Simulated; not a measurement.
# Run report: MnCuO2, single-point calculation

MnCuO2 (C2/m, 4 atoms in the cell), computed with DFT PBE+U, scalar-relativistic, plane waves, PAW, Ueff = 3.9 eV on Mn d; Ueff = 4 eV on Cu d, spin-polarised.

The structure derives from a Materials Project entry. Figures and captions count atoms from 1; the log counts them from 0 in places.

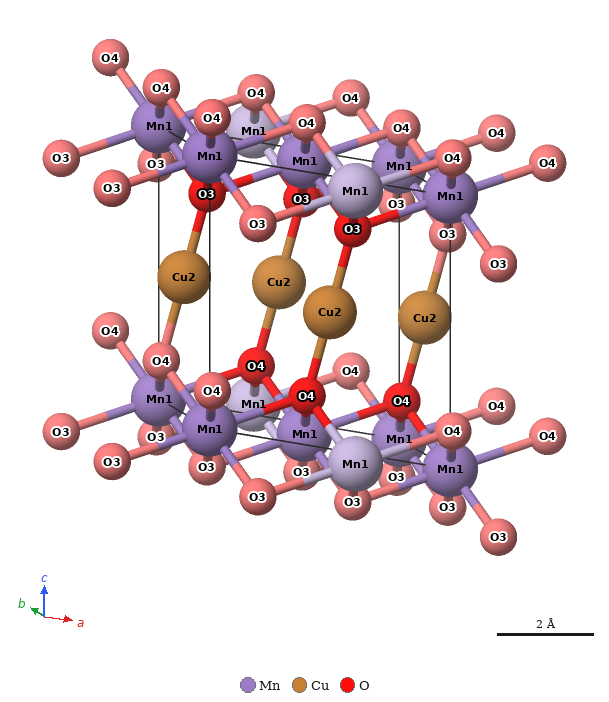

**Figure 1.** The input geometry (ball-and-stick view of the cell 2 times as large as that of the calculation, set on its symmetry axes, seen slightly off an axis; neighbours outside the cell are drawn fainter; atoms are numbered from 1 in the order of the input).

**Results in brief**

| quantity | value |
| --- | --- |
| outcome | converged |
| space group (tolerance 0.01 Å) | C2/m (12) |
| electrons treated | 46 |
| free energy | −11656.4918 eV |
| Fermi energy | 11.000 eV |
| gap on the k-point mesh | 0.49 eV |
| net moment of the cell | 4.00 μB |
| integrated absolute moment | 4.22 μB |
| pressure | 8.35 GPa |
| largest force (length of the vector), held atoms and coordinates included | 0.249 eV/Å |
| hardware | 2 threads of Intel Xeon (Sapphire Rapids), 32 GiB of memory available, shared host |
| wall time | 7 s (CPU time 13 s) |
| peak memory | 0.6 GiB |

**Remarks**

The cell is under a pressure of 8.4 GPa at this level, so it is not at its equilibrium volume.

**Input**
```yaml
crystal:
  lattice:
    - [2.7876207775, -1.44638316, 0.0]
    - [2.7876207775, 1.44638316, 0.0]
    - [-1.4182248592, 0.0, 5.7007968161]
  atoms:
    - { symbol: Mn, position: [0.0, 0.0, 0.0], spin: 5.0 }
    - { symbol: Cu, position: [0.5, 0.5, 0.5], spin: 1.0 }
    - { symbol: O, position: [0.59503922, 0.59503922, 0.82002781] }
    - { symbol: O, position: [0.40496078, 0.40496078, 0.17997219] }
basis:
  ecutwfc: 420
  ecutrho_ratio: 4
kpoints:
  mp_grid: { grid: [8, 8, 4] }
hamiltonian:
  xc: pbe
  hubbard:
    sites:
      - { species: Mn, l: d, u_eff: 3.9 }
      - { species: Cu, l: d, u_eff: 4.0 }
  pseudopotentials: { kind: paw, frozen_core: stored }
scf:
  occupations: { method: gaussian, width: 0.05 }
  lower_state_search: "off"
output:
  forces: true
  stress: true
  eigenvalues: true
  populations: true
  hubbard: { sites: [{ species: Mn, l: d }, { species: Cu, l: d }] }
magnetization:
  spin_polarized: true
checkpoint:
  read: start.run
  write: ck
  compress: false
  write_wavefunctions: false
  write_every: 100000
```

Launch command:
```bash
dft run input.yaml --threads 2 --pin off --max-ram 5120MiB --backend cpu --events-out ev --progress --plain --runs-dir out
```

**Log**
```
Mn: projections on atomic orbitals take those of the free atom [Ne] 3s2 3p6 3d5 4s2, of charge +0.00 (hamiltonian.pseudopotentials.projection_atoms); the dataset's partial waves leave at most 9.0e-7 of an orbital's norm unspanned inside its sphere
Cu: projections on atomic orbitals take those of the free atom [Ne] 3s2 3p6 3d10 4s1, of charge +0.00 (hamiltonian.pseudopotentials.projection_atoms); the dataset's partial waves leave at most 2.0e-6 of an orbital's norm unspanned inside its sphere
O: projections on atomic orbitals take those of the free atom [He] 2s2 2p4, of charge +0.00 (hamiltonian.pseudopotentials.projection_atoms); the dataset's partial waves leave at most 1.9e-8 of an orbital's norm unspanned inside its sphere
Engine: dft, x86_64-unknown-linux-gnu
Pseudopotentials: kind: paw
Pseudopotential: Mn, paw, valence charge 15, recommended cutoff 420 eV (normal), Mn.paw
Pseudopotential: Cu, paw, valence charge 19, recommended cutoff 420 eV (normal), Cu.paw
Pseudopotential: O, paw, valence charge 6, recommended cutoff 420 eV (normal), O.paw
Functional definition: PBE
  parameter kappa = 0.804
  parameter beta = 0.06672455060314922
  exchange = pbe_x(kappa = kappa, mu = beta*pi^2/3)
  correlation = pbe_c(beta = beta)
Crystal: 4 atoms, lattice volume = 45.971 Å³
Basis set: ecut = 420 eV, 899 PW (Γ), exchange–correlation on 48×48×80 points (8 copies of the dense FFT grid, shifted against one another)
Bands: 32, of which v1, the nominal top of the filled ones, is band 23 counted from 1 (22 counted from 0)
Symmetry: 4 space group operations
Space group: C2/m (ITA 12), of the structure as read, at distance tolerance 3.6e-5 Å
Magnetic group: BNS 12.58 (UNI 65), of the structure as read, at distance tolerance 3.6e-5 Å
k-points: 78 of 256
Non-local potential: Mn, projectors of the file, l = 0: 3, l = 1: 2, l = 2: 3, l = 3: 1
Non-local potential: Cu, projectors of the file, l = 0: 3, l = 1: 2, l = 2: 3, l = 3: 1
Non-local potential: O, projectors of the file, l = 0: 2, l = 1: 2, l = 2: 1
PAW form: soft (Blöchl's): semilocal exchange-correlation on the pseudo side does not see the compensation charge
PAW one-centre angular grid: Mn, 590 points (default); XC on 64 Gauss nodes
PAW one-centre angular grid: Cu, 590 points (default); XC on 64 Gauss nodes
PAW one-centre angular grid: O, 110 points (default); XC on 64 Gauss nodes
Initial density: read from a saved state, or passed on in memory by an earlier SCF of this step, an earlier step, the calling program or the single point that the run made first
Stability of the state it starts from, as read at its close in the collinear treatment: not read negative (Ritz values of 1 − χ₀K, real part plus size of imaginary part, from 0.52 to 0.54, by its mixing steps under the symmetry group of the SCF that read it); its run was given moments
Starting moments: Σ|m| = 6 μB on 2 of 4 sites; this step starts from the density that it was given
Initial wavefunctions: pseudopotential atomic-orbital guess
Functional: x = pbe(κ = 0.804, μ = 0.2195149727645171), c = pbe(β = 0.06672455060314922)
iter 1 solved again at ethr=8.37e-8 eV; its pass at ethr=3.10e-3 eV (dr2=3.85e-5 eV) is discarded
SCF iter   1: F=—  HF=-11656.491818 eV  |F-HF|=—  |Δ(HF+E_count)|=         —  Δρ=1.68e-4 (↑1.68e-4 ↓8.77e-5)  dr2=1.94e-5  dr2_m=1.94e-6  M=4.000 μB ∫|m|=4.210 μB  β_m=0.30  ethr=8.37e-8  ⟨swp⟩=3.0  Hψ=32451  notcnv=0
preconditioner: auto → none  [insulator: Δε(μ)=0.490 eV  Ē_g=13.277 eV  σ=0.050 eV  W_gap=1.00  n_scr=16 (ndim 8)  ℏωp=30.0 eV  f_vac=0.025  D(μ)=0.00/eV (n_scr^D=0)  ε∞_Penn≈6.1]
SCF iter   2: F=—  HF=-11656.491815 eV  |F-HF|=—  |Δ(HF+E_count)|=   3.01e-6  Δρ=8.67e-5 (↑8.67e-5 ↓3.81e-5)  dr2=2.18e-6  dr2_m=1.15e-6  M=4.000 μB ∫|m|=4.209 μB  β_m=0.33  ethr=4.22e-8  ⟨swp⟩=2.0  Hψ=6354  notcnv=0
SCF iter   3: F=—  HF=-11656.491815 eV  |F-HF|=—  |Δ(HF+E_count)|=   1.86e-7  Δρ=6.55e-5 (↑6.55e-5 ↓3.25e-5)  dr2=1.15e-6  dr2_m=6.90e-7  M=4.000 μB ∫|m|=4.209 μB  β_m=0.47  ethr=4.74e-9  ⟨swp⟩=2.2  Hψ=7025  notcnv=0
SCF iter   4: F=—  HF=-11656.491816 eV  |F-HF|=—  |Δ(HF+E_count)|=   7.54e-7  Δρ=3.05e-5 (↑2.65e-5 ↓3.05e-5)  dr2=7.95e-7  dr2_m=1.59e-7  M=4.000 μB ∫|m|=4.209 μB  β_m=0.43  ethr=2.49e-9  ⟨swp⟩=2.0  Hψ=7249  notcnv=0
SCF iter   5: F=—  HF=-11656.491816 eV  |F-HF|=—  |Δ(HF+E_count)|=   1.61e-8  Δρ=2.56e-5 (↑2.56e-5 ↓8.55e-6)  dr2=2.77e-7  dr2_m=8.36e-8  M=4.000 μB ∫|m|=4.209 μB  β_m=0.41  ethr=1.73e-9  ⟨swp⟩=2.1  Hψ=6534  notcnv=0
SCF iter   6: F=-11656.491816 eV  HF=-11656.491816 eV  |F-HF|=9.96e-9  |Δ(HF+E_count)|=   2.36e-9  Δρ=1.30e-5 (↑5.50e-6 ↓1.30e-5)  dr2=3.22e-8  dr2_m=3.11e-8  M=4.000 μB ∫|m|=4.209 μB  ethr=2.17e-10  ⟨swp⟩=4.9  Hψ=17865  notcnv=0
SCF 1 converged in 6 iterations: F = -11656.491816 eV  dr2 = 3.22e-8
  greatest PAW one-centre occupation: 1.002 electrons in one spin orbital (limit 2), on the Mn atom at site 0 (counted from 0), in its partial waves of l = 1
```

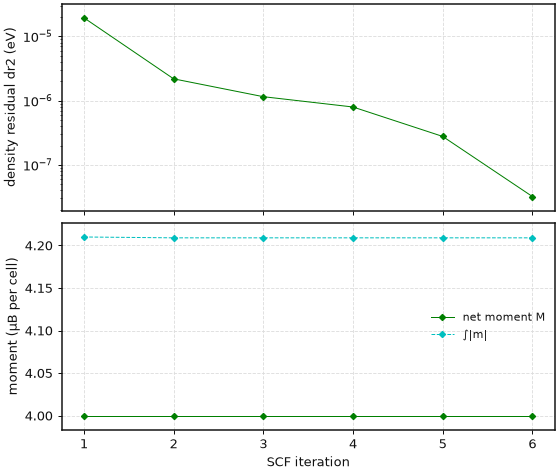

**Figure 2.** Convergence of the self-consistent field: density residual dr2 and magnetic moment against the SCF iteration. The residual falls at every step. The net moment stays at 4.0 μB per cell.

```
SCF converged after 6 iterations
Magnetization: 4.0000 μB (25.0000 up, 21.0000 down)
Absolute magnetization: 4.2180 μB (∫|ρ↑−ρ↓|, with the PAW one-centre terms)
Spin contamination: 0.0862 ħ² per cell (⟨S²⟩ above its minimum at these occupations)
Per-site moments (μB) at R_I (Å): [(3.401339264036256, 0.7999802609494852), (-0.014445231329676667, 0.7532231888700607), (-0.007422609763801694, 0.7532231888700608), (-0.007422609763802004, 0.7532231888700607)]
Free energy (F): -11656.491816 eV
Harris-Foulkes:  -11656.491816 eV  (|F-HF|=9.96e-9)
Internal energy: -11656.491816 eV  (E = F + TS)
E sigma→0 (E₀):  -11656.491816 eV
Fermi energy:    10.999774 eV
--- Per-component energies (eV) ---
  E_band       = -770.555989
  E_kinetic    = 948.278914
  E_local      = -7633.921196  (includes V_loc(G=0)·N_el)
  E_nonlocal   = 740.828837
  E_hartree    = 3238.736724
  E_xc         = -347.276640
  E_vxc        = -444.649259  (∫ρ·V_xc dr)
  E_hubbard    = 1.994711  (on-site DFT+U / exact-exchange correction)
  E_vhub       = -25.308752  (the Hubbard potential's part of the band-sum identity)
  E_paw        = -3286.474894  (= ΣΔE_a)
  E_vpaw       = -833.272486  (= ΣTr[D̂ρ^β])
  E_aug_tail   = 0.005131  (compensation charges beyond the density's cutoff)
  E_ewald      = -5318.663402
  E_smearing   = -0.000000  (= −TS)
  E_closure    = 0.000000  (closes the sum)
  Σ components = -11656.491816   (vs F -11656.491816, Δ=0.00e0)
--- Forces (eV/Å), atoms counted from 1 ---
  atom   1  Mn     0.00000000     0.00000000     0.00000000
  atom   2  Cu     0.00000000     0.00000000     0.00000000
  atom   3  O      0.09884799     0.00000000     0.22815188
  atom   4  O     -0.09884799     0.00000000    -0.22815188
  max |Σ_I F_I| component: 2.78e-17 eV/Å
--- Stress (GPa, compression-positive) ---
        6.234511       0.000000      -0.124106
        0.000000       7.759561       0.000000
       -0.124195       0.000000      11.065225
  P = ⅓ Tr σ = 8.3531 GPa (83.531 kbar)
--- Band table (eV; the first three rows and the last of 156) ---
  k-point 0 ↑: bands = ["-100.2461", "-71.4841", "-57.7480", "-57.6162", "-57.5841", "-40.2664", "-40.2202", "-40.0246", "-9.1265", "-7.6430", "2.1720", "3.5636", "4.4976", "5.7458", "5.9874", "6.3869", "7.1514", "7.2897", "7.4332", "7.5471", "7.6924", "7.9064", "8.1794", "8.2314", "10.7591", "12.5292", "12.8643", "17.0043", "18.7268", "23.4059", "25.4017", "26.6913"]
  k-point 1 ↑: bands = ["-100.2460", "-71.4839", "-57.7480", "-57.6162", "-57.5841", "-40.2665", "-40.2202", "-40.0246", "-9.0462", "-7.7630", "2.4882", "3.5997", "4.5524", "5.7185", "6.0041", "6.0393", "6.6869", "7.0830", "7.2479", "7.3770", "7.6920", "7.7266", "8.8312", "8.8892", "10.5653", "12.3947", "13.4382", "16.5298", "18.6596", "23.4592", "25.3461", "26.4328"]
  k-point 2 ↑: bands = ["-100.2460", "-71.4836", "-57.7481", "-57.6162", "-57.5841", "-40.2665", "-40.2202", "-40.0246", "-8.9493", "-7.8983", "2.8981", "3.6508", "4.6127", "5.2926", "5.8135", "6.0298", "6.7210", "6.8573", "6.9069", "7.3781", "7.6898", "7.7179", "9.2869", "9.3731", "10.2497", "12.2427", "14.4095", "15.5578", "18.7395", "23.4694", "25.2563", "26.2715"]
  k-point 77 ↓: bands = ["-100.2679", "-67.1381", "-57.7754", "-57.6417", "-57.5993", "-36.2404", "-36.1960", "-35.3939", "-7.9552", "-7.9293", "4.2047", "4.3315", "5.4743", "6.2665", "6.4629", "6.6629", "6.9085", "8.0699", "8.5028", "8.8414", "9.7157", "12.7625", "14.1516", "14.1516", "14.3052", "14.7615", "14.8400", "16.6248", "21.5662", "21.7933", "22.8165", "24.9103"]
Occupation matrices written to [file]
--- Löwdin populations: 4 sites ---
  site symbol       q [e]    m [muB]
     0     Mn     13.5765     3.9342
     1     Cu     18.4439     0.0063
     2      O      6.8992     0.0148
     3      O      6.8992     0.0148
  spilling = 0.003940 (of n_electrons = 46.000000)
--- Occupation matrices: 2 shells (run DFT+U table (all-electron-ortho-atomic); ε = 7.18e-3) ---
  Mn0 d_3D: site group C2h (2/m)
  Mn0 d_3D up     Tr n = 4.4874  λ = 0.516 0.981 0.996 0.997 0.998  [yz 0.67 Bg(1.00) | xz 0.62 Ag(1.00) | 3× z2 0.33 Ag(0.67)]
  Mn0 d_3D dn     Tr n = 0.5746  λ = 0.050 0.061 0.073 0.138 0.253  [z2 0.86 Ag(1.00) | xy 0.66 Bg(1.00) | x2-y2 0.44 Ag(1.00) | x2-y2 0.51 Ag(1.00) | yz 0.66 Bg(1.00)]
  Cu1 d_3D: site group C2h (2/m)
  Cu1 d_3D up     Tr n = 4.8482  λ = 0.883 0.983 0.989 0.996 0.997  [z2 1.00 Ag(1.00) | 4× yz 0.25 Ag(0.50)]
  Cu1 d_3D dn     Tr n = 4.8654  λ = 0.884 0.994 0.994 0.996 0.997  [z2 0.99 Ag(1.00) | 4× yz 0.25 Ag(0.50)]
  Tr n, λ and their labels are of the run-group-symmetrised matrices; stabiliser: 4 of 8 elements of G0×{1,Θ} (closed), max defect 1.3e-15 at τ = 1.5e-3
```

**File populations.tsv**
```
# site	symbol	l	j	q_up	q_dn
# orbitals = lowdin
# n_electrons = 46.000000
# spilling = 0.003940
# projection_atom_Mn: [Ne] 3s2 3p6 3d5 4s2
# projection_atom_Cu: [Ne] 3s2 3p6 3d10 4s1
# projection_atom_O: [He] 2s2 2p4
0	Mn	0_3S	-	0.999479	0.999536
0	Mn	0_4S	-	0.242005	0.198018
0	Mn	1_3P	-	2.998364	2.998316
0	Mn	2_3D	-	4.515469	0.625296
1	Cu	0_3S	-	0.998930	0.998928
1	Cu	0_4S	-	0.375020	0.351644
1	Cu	1_3P	-	2.999372	2.999328
1	Cu	2_3D	-	4.851796	4.868884
2	O	0_2S	-	0.909544	0.893300
2	O	1_2P	-	2.547421	2.548914
3	O	0_2S	-	0.909544	0.893300
3	O	1_2P	-	2.547421	2.548914
```

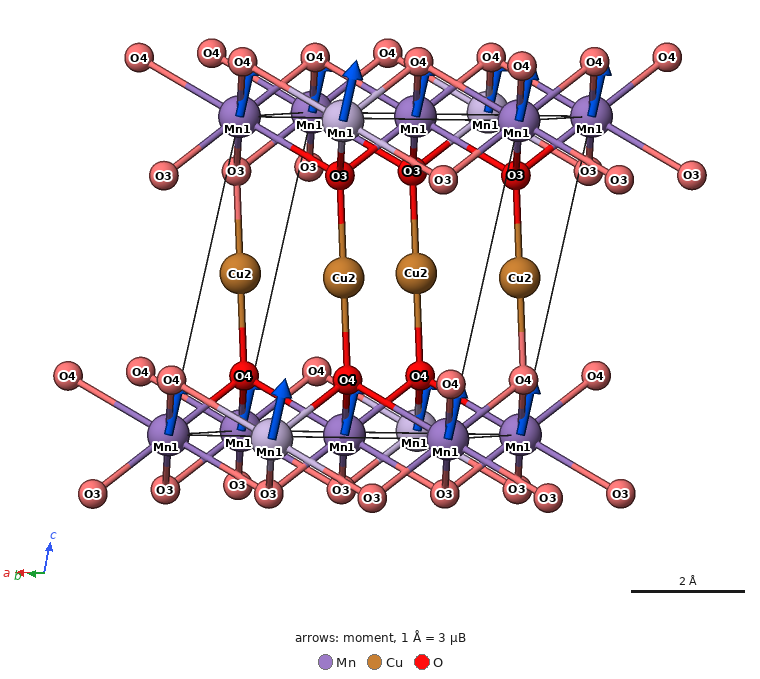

**Figure 3.** Magnetic moments of the sites as blue arrows (ball-and-stick view of the cell 2 times as large as that of the calculation, set on its symmetry axes, seen at an oblique angle; neighbours outside the cell are drawn fainter; atoms are numbered from 1 in the order of the input); small moments hardly show. The run is collinear, so the axis drawn is arbitrary. Site moments: Mn1 (3.40 μB). They are counted near the atoms and needn't add up to the moment of the cell.

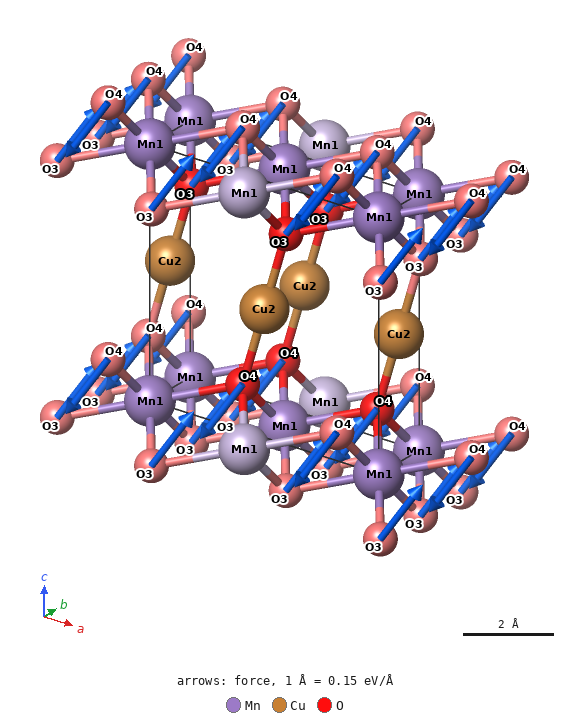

**Figure 4.** Forces on the atoms as blue arrows (ball-and-stick view of the cell 2 times as large as that of the calculation, set on its symmetry axes, seen slightly off an axis; neighbours outside the cell are drawn fainter; atoms are numbered from 1 in the order of the input). The largest act on O3, O4 (0.25 eV/Å). The geometry is not a stationary point of this energy.
